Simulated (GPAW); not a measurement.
# Cost against accuracy in the optics of BN (Qingsongite), part 2 of 2

Aim: to see which settings the spectrum of BN (Qingsongite) depends on, and what each costs.

GPAW 26.7.0; DFT, LDA, plane-wave PAW (GPAW data sets), scalar-relativistic, RPA, optical limit.

So far. Step 7 (Long-range kernel, α = 0.5 with scissors of 0.5 eV): ε∞ goes from 4.58 to 5.00 and the main peak goes from 12.0 to 11.6 eV, at about the same cost with the bands' step included (this step alone took 4.7 s, against 4.7 s). Kernel and scissors change together here, so their effects are mixed. Step 8 (Coarser mesh, 16×16×16): Against step 3 (now k-mesh 16×16×16), the gap on the k-mesh stays at 4.29 eV.

## Step 9: Dielectric function on the coarser mesh, 16×16×16

A change of the response mesh tests the sum over the zone.

This step: DFT, LDA, plane-wave PAW (GPAW data sets), scalar-relativistic, RPA, optical limit (GPAW 26.7.0).

df.py

```python
from gpaw.response.df import DielectricFunction

df = DielectricFunction('full.gpw', frequencies={'type': 'nonlinear', 'domega0': 0.03, 'omega2': 8},
                        ecut=50,
                        eta=0.15,
                        nbands=14,
                        txt='df.txt')
for direction in ['x']:
    df.get_dielectric_function(xc='RPA', direction=direction, filename=f'df_{direction}.csv')
```

Run with:

```sh
OMP_NUM_THREADS=1 python df.py
```

Numbers of over 12 decimals in the logs are rounded to 6 here.

The program printed:

```text
Using integrator: PointIntegrator
NonLinearFrequencyDescriptor(from 0.000 to 64.253 eV, 496 points)
Nonperiodic BCs:  [False False False]
Using integrator: PointIntegrator
NonLinearFrequencyDescriptor(from 0.000 to 64.253 eV, 496 points)
Nonperiodic BCs:  [False False False]

Calculating chi0 body with:
    Ground state adapter containing:
    Number of spins: 1
    Number of kpoints: 4096
    Number of irreducible kpoints: 145
    Number of completely occupied states: 4
    Number of partially occupied states: 4

    Linear response parametrization:
    q_c: [0.0, 0.0, 0.0]
[...]
Calculating chi0 optical extensions with:
    Ground state adapter containing:
    Number of spins: 1
    Number of kpoints: 4096
    Number of irreducible kpoints: 145
    Number of completely occupied states: 4
    Number of partially occupied states: 4

    Linear response parametrization:
    Number of frequency points: 496
    Planewave cutoff: 50.0
    Number of bands: 14
    Number of planewaves: 15
    Broadening (eta): 0.15
Integrating chi0 head and wings.

Symmetries of q_c:
    Direct symmetries (Uq -> q): 24
    Indirect symmetries (TUq -> q): 24
In total 48 allowed symmetries.

145 groups of equivalent kpoints. 96.4599609375% reduction.

Integral kind: spectral function wings
```

Run time: 2.8 s. Hardware: 1 thread of Intel Xeon 6975P-C (Granite Rapids), shared host; peak memory 0.2 GiB.

Read-outs, printed or worked out from the files:

```
electronic dielectric constant ε∞, mean over x, y and z (by symmetry where fewer were run) : 4.580
main peak of Im epsilon, first axis                                                        : 11.83 eV
```

The Im ε has structure finer than the step of the table below, so its rows give means over 1 eV, whole bins alone (the curve runs from 0 to 19.9 eV). Peaks (eV: height): base run 12.0: 14.2; dielectric function on the coarser mesh, 16×16×16 11.8: 14.6, 14.6: 7.25.

The runs together. Im ε against photon energy; means over each step:

| photon energy (eV) | base run | dielectric function on the coarser mesh, 16×16×16 |
| --- | --- | --- |
| 1 | 0.00710 | 0.00710 |
| 2 | 0.0149 | 0.0149 |
| 3 | 0.0242 | 0.0242 |
| 4 | 0.0365 | 0.0365 |
| 5 | 0.0543 | 0.0543 |
| 6 | 0.0835 | 0.0835 |
| 7 | 0.141 | 0.142 |
| 8 | 0.336 | 0.337 |
| 9 | 2.48 | 2.50 |
| 10 | 6.83 | 6.83 |
| 11 | 9.81 | 9.74 |
| 12 | 13.2 | 13.2 |
| 13 | 8.29 | 8.19 |
| 14 | 5.86 | 5.99 |
| 15 | 5.37 | 5.26 |
| 16 | 4.08 | 4.04 |
| 17 | 2.76 | 3.05 |
| 18 | 2.12 | 1.91 |
| 19 | 1.53 | 1.56 |

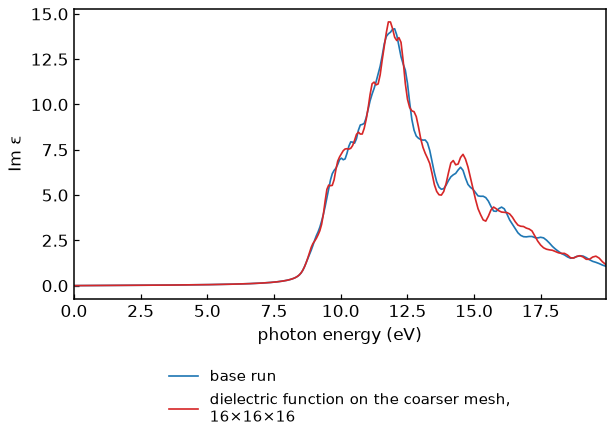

Im ε, plotted against photon energy.

ε∞ stays at 4.58 and the main peak goes from 12.0 to 11.8 eV, in 46 % of the base run's time with the bands' step included (this step alone took 2.8 s, against 4.7 s).

## Step 10: The ladder

Times include the step that made the bands; memory is that of the last step alone.

Times are for 1 thread of Intel Xeon 6975P-C (Granite Rapids), shared host. The series side by side:

| no. | run | electronic dielectric constant ε∞, mean over x, y and z (by symmetry where fewer were run) | main peak of Im epsilon, first axis (eV) | time | memory (GiB) |
| --- | --- | --- | --- | --- | --- |
| 1 | dielectric function, RPA | 4.580 | 11.99 | 29 s | 0.22 |
| 2 | local-field cutoff, 20 eV | 4.760 | 11.95 | 29 s | 0.21 |
| 3 | bootstrap kernel with scissors of 1.5 eV | 4.989 | 11.03 | 30 s | 0.22 |
| 4 | long-range kernel, α = 0.5 with scissors of 0.5 eV | 5.002 | 11.60 | 29 s | 0.22 |
| 5 | dielectric function on the coarser mesh, 16×16×16 | 4.580 | 11.83 | 13 s | 0.2 |

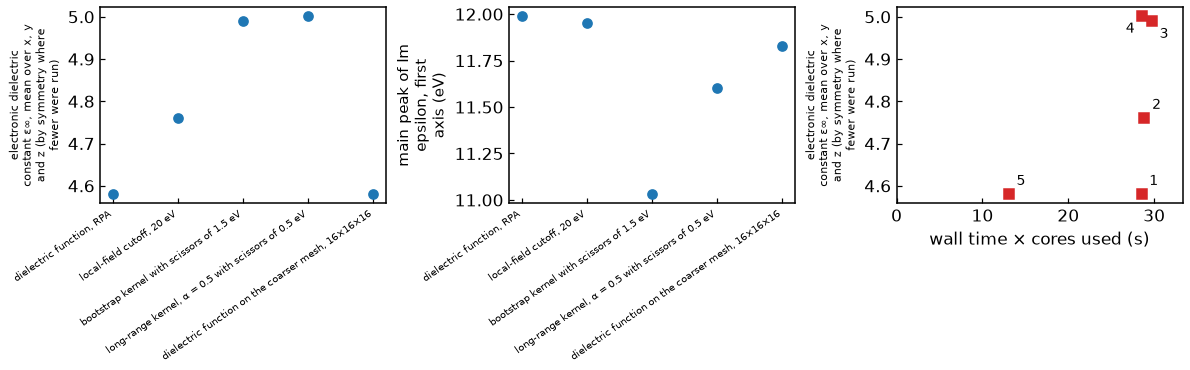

The series as plots; the last panel sets the first result against cost, with the runs numbered as in the table.

## Step 11: What came out

```json
{"electronic dielectric constant ε∞, mean over x, y and z (by symmetry where fewer were run) (RPA)": "4.58", "main peak of Im epsilon, first axis": "12.0 eV"}
```

**Reading.** ε∞ moves most in “long-range kernel, α = 0.5 with scissors of 0.5 eV” (+9 %), “bootstrap kernel with scissors of 1.5 eV” (+9 %) and “local-field cutoff, 20 eV” (+4 %). It changes by under 1 % in “dielectric function on the coarser mesh, 16×16×16”. On the mesh the gap is 4.29 eV and the least direct gap 8.66 eV, so on this mesh the band edges lie at different points. Across the runs of step 10 the electronic dielectric constant ε∞, mean over x, y and z (by symmetry where fewer were run) runs from 4.58 (dielectric function on the coarser mesh, 16×16×16) to 5.00 (long-range kernel, α = 0.5 with scissors of 0.5 eV). In the base spectrum excitons and phonon-assisted transitions are missing; LDA gaps are as a rule too small, which pulls the onset down and ε∞ up. Long-range and bootstrap kernels model the attraction of electron and hole only roughly. The sum runs over mesh points, so small or evenly spaced maxima can still be ripples of the mesh.

[Machine, clock and banner lines and Python warnings are left out of the logs.]

[Logs are printed without paths, hosts, clocks, repeated set-up lines and the standing remarks that a program may print on its own settings, such as how far it seeks lower states.]

[Hosts, paths, dates, database ids (printed as entryN), source tags and the programs' standing remarks are cut or masked in the printed files.]
